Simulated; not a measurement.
**GaH₅N₂OSSi: one molecule under many settings**

Aim: run GaH₅N₂OSSi under a spread of inputs, and see what each costs and gives.

Computed with an electronic-structure code, Gaussian basis. Level: the settings change from run to run.

**1. The relaxed structure**

The structure was relaxed beforehand with PBE0-D4 in a triple-zeta def2 set.

SMILES `N[Si]1(O)[NH][GaH][S]1`, 11 atoms, charge 0, spin multiplicity 1.

Atoms are counted from 1 here; the program's logs count them from 0.

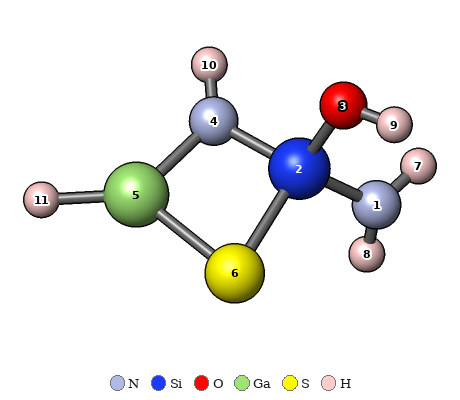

The structure; nitrogen light blue, silicon blue, oxygen red, gallium green, sulfur yellow, hydrogen pink; atoms are numbered from 1 in the order of the file.

**2. SPW92/6-31G***

This run has charge -1, multiplicity 2, restricted open-shell orbitals, atoms shaken by 0.03 Å, density fitting with cc-pVTZ-jkfit, a grid of angular degree 47.

File in.yaml:

```yaml
crystal:
  periodic: [false, false, false]
  atoms:
    - {symbol: N, position_ang: [-0.220882, -1.670410, 0.746565]}
    - {symbol: Si, position_ang: [0.111780, -0.056170, 0.412707]}
    - {symbol: O, position_ang: [1.407564, 0.355496, 1.430889]}
    - {symbol: N, position_ang: [0.537929, 0.332347, -1.184737]}
    - {symbol: Ga, position_ang: [-0.793136, 1.625717, -1.528510]}
    - {symbol: S, position_ang: [-1.655594, 1.105564, 0.482720]}
    - {symbol: H, position_ang: [0.375077, -2.381080, 1.027629]}
    - {symbol: H, position_ang: [-1.161594, -1.995890, 0.468122]}
    - {symbol: H, position_ang: [1.200345, 0.094410, 2.370919]}
    - {symbol: H, position_ang: [1.399406, 0.123287, -1.707815]}
    - {symbol: H, position_ang: [-1.112536, 2.505057, -2.626458]}
basis:
  gaussian: {orbitals: "6-31G*", fitting: {mean_field: cc-pVTZ-jkfit}, final_grid: {core_spheres: 20, valence_spheres: 16, degree: 47}}
total_charge: -1
magnetization: {spin_polarized: false, initial_magnetization: 1}
hamiltonian: {xc: {name: SPW92}}
```

Command:

```console
dft run in.yaml --threads 2 --pin off --events-out ev --progress --plain --max-ram 32768MiB --backend cpu
```

What it wrote:

```text
Functional definition: SPW92
  name "SPW92"
  cite "Dirac, Proc. Camb. Phil. Soc. 26, 376 (1930) doi:10.1017/S0305004100016108"
  cite "Slater, Phys. Rev. 81, 385 (1951) doi:10.1103/PhysRev.81.385"
  cite "Perdew & Wang, Phys. Rev. B 45, 13244 (1992) doi:10.1103/PhysRevB.45.13244"
  exchange = slater_x
  correlation = pw_c
836 factors; integrals over basis functions are off by at most 1.6e-1 eV
mean field evaluation 1: about -75992.9664 eV, gradient 8.1e1 eV
mean field evaluation 2: about -75992.9696 eV, gradient 8.1e1 eV
mean field evaluation 4: about -75996.1209 eV, gradient 4.9e1 eV
mean field evaluation 8: about -76004.6732 eV, gradient 1.4e0 eV
mean field evaluation 16: about -76004.6824 eV, gradient 2.2e-3 eV
mean field evaluation 32: about -76002.3019 eV, gradient 1.0e1 eV
mean field evaluation 64: about -76004.3930 eV, gradient 7.4e0 eV
mean field -76004.68237062 eV, -2793.1205592963 hartree, gradient 2.1e-5 eV, S^2 0.750000; 9 other end points of the search recorded, 0 dependent functions left out
reference -76004.68241464 eV, -2793.1205609139 hartree; 45, 44 occupied and 83, 84 virtual orbitals, 836 factors
Total energy: -76004.68241464 eV, -2793.1205609139 hartree
```

It took 6 s on 2 threads of AMD EPYC 7R13, shared host.

**3. wB97X/cc-pVTZ**

Set apart from the defaults: charge -1, multiplicity 2.

File in.yaml:

```yaml
crystal:
  periodic: [false, false, false]
  atoms:
    - {symbol: N, position_ang: [-0.319240, -1.661436, 0.845629]}
    - {symbol: Si, position_ang: [0.125454, -0.069484, 0.421883]}
    - {symbol: O, position_ang: [1.365005, 0.334742, 1.419847]}
    - {symbol: N, position_ang: [0.561176, 0.360037, -1.181899]}
    - {symbol: Ga, position_ang: [-0.775378, 1.584077, -1.488888]}
    - {symbol: S, position_ang: [-1.647628, 1.161293, 0.502902]}
    - {symbol: H, position_ang: [0.380797, -2.373967, 0.976085]}
    - {symbol: H, position_ang: [-1.190230, -2.046142, 0.519388]}
    - {symbol: H, position_ang: [1.248777, 0.080704, 2.337273]}
    - {symbol: H, position_ang: [1.399139, 0.123015, -1.685052]}
    - {symbol: H, position_ang: [-1.147872, 2.507159, -2.667178]}
basis:
  gaussian: {orbitals: cc-pVTZ}
total_charge: -1
magnetization: {spin_polarized: true, initial_magnetization: 1}
hamiltonian: {xc: {name: wB97X}}
```

Command:

```console
dft run in.yaml --threads 2 --pin off --events-out ev --progress --plain --max-ram 32768MiB --backend cuda --devices 0, --max-vram 18GiB
```

What it wrote:

```text
Functional definition: wB97X
  name "wB97X"
  cite "Chai & Head-Gordon, J. Chem. Phys. 128, 084106 (2008) doi:10.1063/1.2834918"
  cite "Becke, J. Chem. Phys. 107, 8554 (1997) doi:10.1063/1.475007"
  parameter omega = 0.3/bohr
  parameter cx = 0.157706
  parameter cx1 = 0.726479
  parameter cx2 = 1.04760
  parameter cx3 = -5.70635
  parameter cx4 = 13.2794
  parameter css1 = -4.33879
  parameter css2 = 18.2308
  parameter css3 = -31.7430
  parameter css4 = 17.2901
  parameter cos1 = 2.37031
  parameter cos2 = -11.3995
  parameter cos3 = 6.58405
  parameter cos4 = -3.78132
  # The coefficients of nought are those of the uniform gas.
  exchange = spin_sum(e_x_unif_sr(omega)*poly(b97_u_x, 1 - cx, cx1, cx2, cx3, cx4)) + cx*exact_x_sr(omega)
      + exact_x_lr(omega)
  correlation = spin_sum(e_c_pw_same_spin*poly(b97_u_same, 1, css1, css2, css3, css4))
      + integral(e_c_pw_opposite_spin*poly(b97_u_opposite, 1, cos1, cos2, cos3, cos4))
1761 factors; their error is unknown
360 factors; integrals over basis functions are off by at most 6.3e-6 eV
mean field evaluation 1: about -76199.3710 eV, gradient 4.4e1 eV
mean field evaluation 2: about -76199.3239 eV, gradient 4.5e1 eV
mean field evaluation 4: about -76206.3180 eV, gradient 2.2e0 eV
mean field evaluation 8: about -76206.3659 eV, gradient 2.3e-1 eV
mean field evaluation 16: about -76206.5076 eV, gradient 8.7e-2 eV
mean field evaluation 32: about -76207.3786 eV, gradient 2.4e-5 eV
mean field -76207.37855498 eV, -2800.5695066792 hartree, gradient 2.4e-5 eV, S^2 0.753118; 4 other end points of the search recorded, 0 dependent functions left out
reference -76207.37852687 eV, -2800.5695056459 hartree; 45, 44 occupied and 226, 227 virtual orbitals, 1761 factors
Total energy: -76207.37852687 eV, -2800.5695056459 hartree
```

Wall time 16 s (1 × H100 (card shared with other runs) with 2 threads of AMD EPYC 7R13, shared host); peak host memory 1.1 GiB.

⟨S²⟩ 0.753.

**4. B3LYP/aug-pcseg-2**

This run has charge -1, multiplicity 2.

in.yaml, as its differences from that of step 3:

```diff
@@ -15,5 +15,5 @@
 basis:
-  gaussian: {orbitals: cc-pVTZ}
+  gaussian: {orbitals: aug-pcseg-2}
 total_charge: -1
 magnetization: {spin_polarized: true, initial_magnetization: 1}
-hamiltonian: {xc: {name: wB97X}}
+hamiltonian: {xc: {name: B3LYP}}
```

Launched as before.

What it wrote:

```text
Functional definition: B3LYP
  name "B3LYP"
  cite "Stephens, Devlin, Chabalowski & Frisch, J. Phys. Chem. 98, 11623 (1994) doi:10.1021/j100096a001"
  cite "Becke, Phys. Rev. A 38, 3098 (1988) doi:10.1103/PhysRevA.38.3098"
  cite "Lee, Yang & Parr, Phys. Rev. B 37, 785 (1988) doi:10.1103/PhysRevB.37.785"
  cite "Vosko, Wilk & Nusair, Can. J. Phys. 58, 1200 (1980) doi:10.1139/p80-159"
  parameter a0 = 0.2
  parameter ax = 0.72
  parameter ac = 0.81
  exchange = (1 - a0 - ax)*slater_x + ax*b88_x + a0*exact_x
  correlation = (1 - ac)*vwn_rpa_c + ac*lyp_c
2008 factors; their error is unknown
mean field evaluation 1: about -76196.8960 eV, gradient 6.2e1 eV
mean field evaluation 2: about -76123.3143 eV, gradient 1.2e2 eV
mean field evaluation 4: about -76210.8956 eV, gradient 9.4e0 eV
mean field evaluation 8: about -76211.4449 eV, gradient 3.1e-1 eV
mean field evaluation 16: about -76211.6674 eV, gradient 7.5e-2 eV
mean field evaluation 32: about -76211.7064 eV, gradient 2.2e-5 eV
mean field evaluation 64: about -76211.4236 eV, gradient 5.4e-1 eV
mean field evaluation 96: about -76211.6647 eV, gradient 2.3e-2 eV
mean field -76211.70641634 eV, -2800.7285526507 hartree, gradient 6.8e-6 eV, S^2 0.750328; 10 other end points of the search recorded, 0 dependent functions left out
reference -76211.70668607 eV, -2800.7285625629 hartree; 45, 44 occupied and 367, 368 virtual orbitals, 2008 factors
Total energy: -76211.70668607 eV, -2800.7285625629 hartree
```

Run time: 46 s. Hardware: 1 × H100 (card shared with other runs) with 2 threads of AMD EPYC 7R13, shared host; peak host memory 1 GiB.

⟨S²⟩ 0.750.

**5. revPBE/def2-TZVPD**

Set apart from the defaults: density fitting with def2-universal-jkfit, D4 dispersion, the search for lower states set to off.

in.yaml, as its differences from that of step 4:

```diff
@@ -15,5 +15,5 @@
 basis:
-  gaussian: {orbitals: aug-pcseg-2}
-total_charge: -1
-magnetization: {spin_polarized: true, initial_magnetization: 1}
-hamiltonian: {xc: {name: B3LYP}}
+  gaussian: {orbitals: def2-TZVPD, fitting: {mean_field: def2-universal-jkfit}}
+hamiltonian: {xc: {name: revPBE}, dispersion: d4}
+scf: {lower_state_search: off}
+output: {forces: true}
```

Launched as before.

What it wrote:

```text
Functional definition: revPBE
  name "revPBE"
  cite "Zhang & Yang, Phys. Rev. Lett. 80, 890 (1998) doi:10.1103/PhysRevLett.80.890"
  cite "Perdew, Burke & Ernzerhof, Phys. Rev. Lett. 77, 3865 (1996) doi:10.1103/PhysRevLett.77.3865"
  parameter kappa = 1.245
  parameter beta = 0.06672455060314922
  exchange = pbe_x(kappa = kappa, mu = beta*pi^2/3)
  correlation = pbe_c(beta = beta)
these checks for a lower state are left out or cut short: stability, starts, cluster_reference, orbital_swaps, neighbouring_geometries, increment
843 factors; integrals over basis functions are off by at most 8.8e-1 eV
mean field evaluation 1: about -76173.3172 eV, gradient 1.2e2 eV
mean field evaluation 2: about -75970.9967 eV, gradient 2.7e2 eV
mean field evaluation 4: about -76196.6120 eV, gradient 2.7e1 eV
mean field evaluation 8: about -76198.4977 eV, gradient 7.9e-1 eV
mean field evaluation 16: about -76198.5005 eV, gradient 4.4e-4 eV
mean field -76198.50046646 eV, -2800.2432429436 hartree, gradient 2.5e-6 eV, S^2 0.000000; 0 other end points of the search recorded, 0 dependent functions left out
the calculation of the forces begins
reference -76198.50055044 eV, -2800.2432460299 hartree; 44, 44 occupied and 258, 258 virtual orbitals, 843 factors
Total energy: -76199.49264904 eV, -2800.2797049810 hartree
Atom 0 at    -0.319240    -1.661436     0.845629 Å, force    -0.093440    -0.023213     0.180782 eV/Å
Atom 1 at     0.125454    -0.069484     0.421883 Å, force    -0.296710     0.002047    -0.048269 eV/Å
Atom 2 at     1.365005     0.334742     1.419847 Å, force     0.610557     0.344449    -0.117821 eV/Å
Atom 3 at     0.561176     0.360037    -1.181899 Å, force     0.148161    -0.097559    -0.168295 eV/Å
Atom 4 at    -0.775378     1.584077    -1.488888 Å, force    -0.170404     0.287886    -0.263389 eV/Å
Atom 5 at    -1.647628     1.161293     0.502902 Å, force    -0.363734     0.090461     0.302460 eV/Å
Atom 6 at     0.380797    -2.373967     0.976085 Å, force     0.252830    -0.286442     0.051131 eV/Å
Atom 7 at    -1.190230    -2.046142     0.519388 Å, force    -0.322232    -0.175796    -0.125970 eV/Å
Atom 8 at     1.248777     0.080704     2.337273 Å, force    -0.056780    -0.148034     0.528420 eV/Å
Atom 9 at     1.399139     0.123015    -1.685052 Å, force     0.331543    -0.087240    -0.217021 eV/Å
Atom 10 at    -1.147872     2.507159    -2.667178 Å, force    -0.039792     0.093440    -0.122028 eV/Å
Dipole moment:     0.182216    -0.327329    -0.265627 e Å
Checks for a lower state left out: stability, starts, cluster_reference, orbital_swaps, neighbouring_geometries, increment
```

Wall time 11 s (1 × H100 (card shared with other runs) with 2 threads of AMD EPYC 7R13, shared host); peak host memory 0.79 GiB.

Largest force 0.711 eV/Å, dipole 2.21 D.

**6. r2SCAN0/def2-mTZVP**

This run has a point charge of 0.50 e beside it, the search for lower states set to full.

in.yaml, as its differences from that of step 5:

```diff
@@ -15,5 +15,5 @@
 basis:
-  gaussian: {orbitals: def2-TZVPD, fitting: {mean_field: def2-universal-jkfit}}
-hamiltonian: {xc: {name: revPBE}, dispersion: d4}
-scf: {lower_state_search: off}
+  gaussian: {orbitals: def2-mTZVP, point_charges: [{charge: 0.50, position_ang: [5.623, 0.571, -0.174]}]}
+hamiltonian: {xc: {name: r2SCAN0}}
+scf: {lower_state_search: full}
 output: {forces: true}
```

Command:

```console
dft run in.yaml --threads 2 --pin off --events-out ev --progress --plain --max-ram 32768MiB --backend cpu
```

What it wrote:

```text
Functional definition: r2SCAN0
  name "r2SCAN0"
  cite "Bursch, Neugebauer, Ehlert & Grimme, J. Chem. Phys. 156, 134105 (2022) doi:10.1063/5.0086040"
  cite "Furness, Kaplan, Ning, Perdew & Sun, J. Phys. Chem. Lett. 11, 8208 (2020) doi:10.1021/acs.jpclett.0c02405"
  cite "Furness, Kaplan, Ning, Perdew & Sun, J. Phys. Chem. Lett. 11, 9248 (2020) doi:10.1021/acs.jpclett.0c03077"
  parent r2scan
  parameter a = 0.25
  parameter k0 = 0.174
  parameter k1 = 0.065
  parameter a1 = 4.9479
  exchange = (1 - a)*r2scan_x(k0 = k0, k1 = k1, a1 = a1) + a*exact_x
  correlation = r2scan_c
1403 factors; integrals over basis functions are off by at most 1.0e-3 eV
mean field evaluation 1: about -76185.5289 eV, gradient 9.3e1 eV
mean field evaluation 2: about -76185.6168 eV, gradient 9.3e1 eV
mean field evaluation 4: about -76199.1117 eV, gradient 2.6e1 eV
mean field evaluation 8: about -76200.8014 eV, gradient 2.5e0 eV
mean field evaluation 16: about -76200.8156 eV, gradient 1.7e-3 eV
mean field -76200.81560275 eV, -2800.3283226332 hartree, gradient 3.9e-5 eV, S^2 0.000000; 0 other end points of the search recorded, 0 dependent functions left out
the calculation of the forces begins
reference -76200.81561346 eV, -2800.3283230266 hartree; 44, 44 occupied and 113, 113 virtual orbitals, 1403 factors
Total energy: -76200.81561346 eV, -2800.3283230266 hartree
Atom 0 at    -0.319240    -1.661436     0.845629 Å, force     0.107857     0.069054    -0.007686 eV/Å
Atom 1 at     0.125454    -0.069484     0.421883 Å, force    -0.283148    -0.175401     0.028276 eV/Å
Atom 2 at     1.365005     0.334742     1.419847 Å, force     0.232079    -0.012026     0.065900 eV/Å
Atom 3 at     0.561176     0.360037    -1.181899 Å, force     0.119688     0.098623     0.021316 eV/Å
Atom 4 at    -0.775378     1.584077    -1.488888 Å, force    -0.159402     0.098676    -0.076104 eV/Å
Atom 5 at    -1.647628     1.161293     0.502902 Å, force     0.131429     0.005181    -0.095973 eV/Å
Atom 6 at     0.380797    -2.373967     0.976085 Å, force    -0.097438    -0.005159    -0.006714 eV/Å
Atom 7 at    -1.190230    -2.046142     0.519388 Å, force     0.065459    -0.019448     0.037588 eV/Å
Atom 8 at     1.248777     0.080704     2.337273 Å, force    -0.040503     0.007960    -0.023036 eV/Å
Atom 9 at     1.399139     0.123015    -1.685052 Å, force    -0.084612    -0.029554    -0.031250 eV/Å
Atom 10 at    -1.147872     2.507159    -2.667178 Å, force     0.048001    -0.052646     0.054564 eV/Å
Dipole moment:     0.074308    -0.344577    -0.333644 e Å
```

Wall time 8.5 s (2 threads of AMD EPYC 7R13, shared host).

Largest force 0.334 eV/Å, dipole 2.33 D.

**7. PBE/aug-cc-pVDZ**

Set apart from the defaults: unrestricted orbitals, D3(BJ) dispersion, relativity set to none.

in.yaml, as its differences from that of step 6:

```diff
@@ -15,5 +15,4 @@
 basis:
-  gaussian: {orbitals: def2-mTZVP, point_charges: [{charge: 0.50, position_ang: [5.623, 0.571, -0.174]}]}
-hamiltonian: {xc: {name: r2SCAN0}}
-scf: {lower_state_search: full}
-output: {forces: true}
+  gaussian: {orbitals: aug-cc-pVDZ}
+magnetization: {spin_polarized: true, initial_magnetization: 0}
+hamiltonian: {xc: {name: PBE}, dispersion: d3bj, pseudopotentials: {relativity: none}}
```

The command is unchanged.

What it wrote:

```text
Functional definition: PBE
  name "PBE"
  cite "Perdew, Burke & Ernzerhof, Phys. Rev. Lett. 77, 3865 (1996) doi:10.1103/PhysRevLett.77.3865"
  parent pbe
  parameter kappa = 0.804
  parameter beta = 0.06672455060314922
  exchange = pbe_x(kappa = kappa, mu = beta*pi^2/3)
  correlation = pbe_c(beta = beta)
2052 factors; their error is unknown
mean field evaluation 1: about -76154.6593 eV, gradient 8.3e1 eV
mean field evaluation 2: about -75947.4496 eV, gradient 1.9e2 eV
mean field evaluation 4: about -76179.8607 eV, gradient 1.9e1 eV
mean field evaluation 8: about -76181.9239 eV, gradient 5.4e-1 eV
mean field evaluation 16: about -76181.8660 eV, gradient 8.0e-4 eV
mean field -76181.86602629 eV, -2799.6319385427 hartree, gradient 3.5e-5 eV, S^2 0.000000; 0 other end points of the search recorded, 0 dependent functions left out
reference -76181.86610745 eV, -2799.6319415255 hartree; 44, 44 occupied and 160, 160 virtual orbitals, 2052 factors
Total energy: -76182.18528781 eV, -2799.6436711873 hartree
```

It took 9.5 s on 2 threads of AMD EPYC 7R13, shared host.

⟨S²⟩ 0.000.

**8. revPBE/cc-pVTZ-DK**

This run has unrestricted orbitals, a grid of angular degree 47, the search for lower states set to full.

in.yaml, as its differences from that of step 7:

```diff
@@ -15,4 +15,6 @@
 basis:
-  gaussian: {orbitals: aug-cc-pVDZ}
+  gaussian: {orbitals: cc-pVTZ-DK, final_grid: {core_spheres: 20, valence_spheres: 16, degree: 47}}
 magnetization: {spin_polarized: true, initial_magnetization: 0}
-hamiltonian: {xc: {name: PBE}, dispersion: d3bj, pseudopotentials: {relativity: none}}
+hamiltonian: {xc: {name: revPBE}}
+scf: {lower_state_search: full}
+output: {forces: true}
```

Command:

```console
dft run in.yaml --threads 2 --pin off --events-out ev --progress --plain --max-ram 32768MiB --backend cuda --devices 0, --max-vram 18GiB
```

What it wrote:

```text
Functional definition: revPBE
  name "revPBE"
  cite "Zhang & Yang, Phys. Rev. Lett. 80, 890 (1998) doi:10.1103/PhysRevLett.80.890"
  cite "Perdew, Burke & Ernzerhof, Phys. Rev. Lett. 77, 3865 (1996) doi:10.1103/PhysRevLett.77.3865"
  parameter kappa = 1.245
  parameter beta = 0.06672455060314922
  exchange = pbe_x(kappa = kappa, mu = beta*pi^2/3)
  correlation = pbe_c(beta = beta)
1732 factors; their error is unknown
mean field evaluation 1: about -76742.4004 eV, gradient 8.2e1 eV
mean field evaluation 2: about -76562.3147 eV, gradient 1.8e2 eV
mean field evaluation 4: about -76764.7064 eV, gradient 1.7e1 eV
mean field evaluation 8: about -76766.1466 eV, gradient 5.3e-1 eV
mean field evaluation 16: about -76766.0914 eV, gradient 1.9e-3 eV
mean field evaluation 32: about -76715.5017 eV, gradient 5.4e1 eV
mean field -76766.09138129 eV, -2821.1018243370 hartree, gradient 3.3e-5 eV, S^2 0.000000; 0 other end points of the search recorded, 0 dependent functions left out
the calculation of the forces begins
reference -76766.09144156 eV, -2821.1018265515 hartree; 44, 44 occupied and 227, 227 virtual orbitals, 1732 factors
Total energy: -76766.09144156 eV, -2821.1018265515 hartree
Relativity: scalar
Atom 0 at    -0.319240    -1.661436     0.845629 Å, force    -0.178486    -0.328705     0.280056 eV/Å
Atom 1 at     0.125454    -0.069484     0.421883 Å, force    -0.338321    -0.068506     0.023988 eV/Å
Atom 2 at     1.365005     0.334742     1.419847 Å, force     0.876181     0.403273     0.146800 eV/Å
Atom 3 at     0.561176     0.360037    -1.181899 Å, force     0.156176     0.053083    -0.457230 eV/Å
Atom 4 at    -0.775378     1.584077    -1.488888 Å, force    -0.147335     0.336845    -0.385543 eV/Å
Atom 5 at    -1.647628     1.161293     0.502902 Å, force    -0.563626     0.248232     0.282359 eV/Å
Atom 6 at     0.380797    -2.373967     0.976085 Å, force     0.232145    -0.276459     0.033188 eV/Å
Atom 7 at    -1.190230    -2.046142     0.519388 Å, force    -0.289618    -0.177457    -0.121647 eV/Å
Atom 8 at     1.248777     0.080704     2.337273 Å, force    -0.064466    -0.124948     0.442091 eV/Å
Atom 9 at     1.399139     0.123015    -1.685052 Å, force     0.321237    -0.072099    -0.229486 eV/Å
Atom 10 at    -1.147872     2.507159    -2.667178 Å, force    -0.003885     0.006740    -0.014576 eV/Å
Dipole moment:     0.208089    -0.359398    -0.236946 e Å
```

It took 15 s on 1 × H100 (card shared with other runs) with 2 threads of AMD EPYC 7R13, shared host; peak host memory 0.95 GiB.

Largest force 0.976 eV/Å, dipole 2.30 D, ⟨S²⟩ 0.000.

(Continued in part 2 of 2.)
